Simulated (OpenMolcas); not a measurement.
## Multiconfigurational calculation, with input and output: V³⁺

System: V³⁺, among 4 point charges of −3 e at 2.04 Å, tetrahedron (Td), whose field is part of the energies.
Method: state-averaged SS-CASPT2, IPEA shift 0.25, imaginary shift 0.1 hartree, closed shells 3s 3p correlated, active space 2 electrons in the shell 3d, basis ANO-RCC-VDZP, DKH2 scalar Hamiltonian, spin-orbit coupling by RASSI with atomic mean-field integrals (OpenMolcas).

## Input file
```
&GATEWAY
Coord
1

V 0.0 0.0 0.0
Basis=ANO-RCC-VDZP
Group=NoSym
NoMove
AngMom=0.0 0.0 0.0
AMFI
XField
4 Angstrom 0
1.177795 1.177795 1.177795 -3.000000
1.177795 -1.177795 -1.177795 -3.000000
-1.177795 1.177795 -1.177795 -3.000000
-1.177795 -1.177795 1.177795 -3.000000
&SEWARD
&RASSCF
FileOrb=start.orb
Symmetry=1
Spin=3
nActEl=2 0 0
Inactive=9
Ras2=5
CIRoot=10 10 1
SDav=10
CIMx=300
Iter=120 100
PrWF=0.3
OrbListing=Nothing
MaxOrb=0
>>> COPY $Project.JobIph JOB001
&RASSCF
FileOrb=start.orb
Symmetry=1
Spin=1
nActEl=2 0 0
Inactive=9
Ras2=5
CIRoot=15 15 1
SDav=15
CIMx=300
Iter=120 100
PrWF=0.3
OrbListing=Nothing
MaxOrb=0
>>> COPY $Project.JobIph JOB002
&RASSI
NrOfJobIphs=2 10 15
1 2 3 4 5 6 7 8 9 10
1 2 3 4 5 6 7 8 9 10 11 12 13 14 15
IphNames
JOB001
JOB002
EJob
SpinOrbit
DIPRint=1.0
SOCoupling=1000.0
Subsets=2
Property=9
'ANGMOM' 1 'ANGMOM' 2 'ANGMOM' 3 'MLTPL  1' 1 'MLTPL  1' 2 'MLTPL  1' 3
'AMFI' 1 'AMFI' 2 'AMFI' 3
SOProperty=3
'ANGMOM' 1 'ANGMOM' 2 'ANGMOM' 3
>>> COPY JOB001 $Project.JobIph
&CASPT2
Multistate=10 1 2 3 4 5 6 7 8 9 10
NoMult
Frozen=5
IPEA=0.25
Imaginary=0.1
MaxIter=60
WThr=0.0 0.3 0.05
PrWF=0.5
NoMix
>>> COPY JOB002 $Project.JobIph
&CASPT2
Multistate=15 1 2 3 4 5 6 7 8 9 10 11 12 13 14 15
NoMult
Frozen=5
IPEA=0.25
Imaginary=0.1
MaxIter=60
WThr=0.0 0.3 0.05
PrWF=0.5
NoMix
```

The file start.orb holds starting orbitals from an earlier step. A driver script formed the levels outside the program, from RASSI's spin-orbit matrix and the CASPT2 energies (for multi-state variants, the effective Hamiltonian), averaged over the components of each term or state. The log and the time are those of the CASPT2 step.

Launched with:
```bash
OMP_NUM_THREADS=1 MOLCAS_MEM=1689 MOLCAS_PROJECT=a pymolcas a.inp > a.log  # once for each step of the input, in one work folder
```

## Output (extracts)
```
--- CASPT2 ---
Orbital specifications:
      -----------------------

      Symmetry species                           1
                                                 a
      Frozen orbitals                            5
      Inactive orbitals                          4
      Active orbitals                            5
      Secondary orbitals                        20
      Deleted orbitals                           0
      Number of basis functions                 34
Type of calculation                        SS-CASPT2
      Fock operator                              state-specific
      IPEA shift                                 0.25
      Real shift                                 0.00
      Imaginary shift                            0.10
      The input orbitals will be transformed to quasi-canonical
Reference energy:        -955.7406135919
      E2 (Non-variational):      -0.2094716007
      Shift correction:          -0.0000798582
      E2 (Variational):          -0.2095514589
      Total energy:            -955.9501650508
      Residual norm:              0.0000002419
      Reference weight:           0.96267
      Contributions to the CASPT2 correlation energy
      Active & Virtual Only:         -0.0034889245
      One Inactive Excited:          -0.0709372708
      Two Inactive Excited:          -0.1350454054
Reference energy:        -955.7290459666
      E2 (Non-variational):      -0.2138894844
      Shift correction:          -0.0002777967
      E2 (Variational):          -0.2141672811
      Total energy:            -955.9432132477
      Residual norm:              0.0000003637
      Reference weight:           0.95818
      Contributions to the CASPT2 correlation energy
      Active & Virtual Only:         -0.0047463206
      One Inactive Excited:          -0.0726788160
      Two Inactive Excited:          -0.1364643478
::    CASPT2 Root  1     Total energy:   -955.95016505
::    CASPT2 Root  2     Total energy:   -955.94321325
::    CASPT2 Root  3     Total energy:   -955.94336757
::    CASPT2 Root  4     Total energy:   -955.94142080
::    CASPT2 Root  5     Total energy:   -955.93193243
::    CASPT2 Root  6     Total energy:   -955.93226018
::    CASPT2 Root  7     Total energy:   -955.93100056
::    CASPT2 Root  8     Total energy:   -955.87882868
::    CASPT2 Root  9     Total energy:   -955.87875054
::    CASPT2 Root 10     Total energy:   -955.87886004
--- CASPT2 ---
Orbital specifications:
      -----------------------

      Symmetry species                           1
                                                 a
      Frozen orbitals                            5
      Inactive orbitals                          4
      Active orbitals                            5
      Secondary orbitals                        20
      Deleted orbitals                           0
      Number of basis functions                 34
Type of calculation                        SS-CASPT2
      Fock operator                              state-specific
      IPEA shift                                 0.25
      Real shift                                 0.00
      Imaginary shift                            0.10
      The input orbitals will be transformed to quasi-canonical
Reference energy:        -955.6737629684
      E2 (Non-variational):      -0.2235005806
      Shift correction:          -0.0001347407
      E2 (Variational):          -0.2236353213
      Total energy:            -955.8973982897
      Residual norm:              0.0000006897
      Reference weight:           0.95676
      Contributions to the CASPT2 correlation energy
      Active & Virtual Only:         -0.0091564567
      One Inactive Excited:          -0.0719102730
      Two Inactive Excited:          -0.1424338509
Reference energy:        -955.6737629684
      E2 (Non-variational):      -0.2235452595
      Shift correction:          -0.0001347384
      E2 (Variational):          -0.2236799978
      Total energy:            -955.8974429662
      Residual norm:              0.0000006833
      Reference weight:           0.95675
      Contributions to the CASPT2 correlation energy
      Active & Virtual Only:         -0.0091563867
      One Inactive Excited:          -0.0719109788
      Two Inactive Excited:          -0.1424778940
::    CASPT2 Root  1     Total energy:   -955.89739829
::    CASPT2 Root  2     Total energy:   -955.89744297
::    CASPT2 Root  3     Total energy:   -955.89346455
::    CASPT2 Root  4     Total energy:   -955.89168776
::    CASPT2 Root  5     Total energy:   -955.89340764
::    CASPT2 Root  6     Total energy:   -955.86217875
::    CASPT2 Root  7     Total energy:   -955.85960135
::    CASPT2 Root  8     Total energy:   -955.85866058
::    CASPT2 Root  9     Total energy:   -955.85796506
::    CASPT2 Root 10     Total energy:   -955.85387669
::    CASPT2 Root 11     Total energy:   -955.85386724
::    CASPT2 Root 12     Total energy:   -955.85269695
::    CASPT2 Root 13     Total energy:   -955.85193088
::    CASPT2 Root 14     Total energy:   -955.85157737
::    CASPT2 Root 15     Total energy:   -955.75065427
```

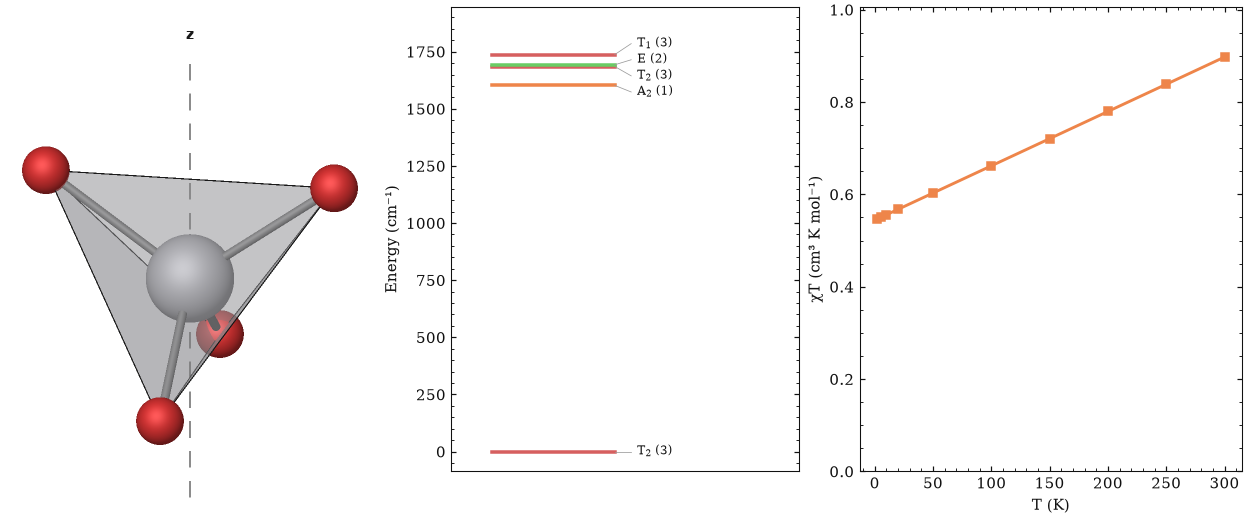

Figure 1. V³⁺ (3d²) among 4 point charges of −3 e at 2.04 Å, arranged as: tetrahedron (Td), with its levels and susceptibility. Labels give the representation in O, Td, D4 or D3 as the site allows (double group for half-integer spin) where it could be assigned and, in brackets, the degeneracy; spin-free states, where drawn, share the zero of the spin-orbit levels. Powder susceptibility by Van Vleck's formula. The ground level is T₂, 3-fold degenerate, 100 % from states of spin multiplicity 3. The next level lies at 1,600 cm⁻¹ (A₂). χT is 0.546 cm³ K mol⁻¹ at 2 K and 0.897 at 300 K, an effective moment of 2.68 μB.

## Summary

- outcome: converged; degenerate states are split by up to 427 cm⁻¹
- energy of the lowest spin-free term: −955.95017 hartree
- energy of the lowest spin-orbit level: −955.95043 hartree
- CASPT2 correlation energy: −0.2096 hartree
- largest spread among components of a term: 427.3 cm⁻¹
- lowest reference weight: 0.933
- hardware: 1 thread of Arm Neoverse V1, 24 GiB of memory available, shared host
- wall time: 2.7 s

## Notes

The components of ³T2, which symmetry makes degenerate, are split by 427 cm⁻¹ in CASPT2, and those of 4 more by over 50 cm⁻¹. This is an artefact; the levels of such states rest on averages and are uncertain by about as much. To bear in mind: point charges lack covalency, field too small at true ligand charges.
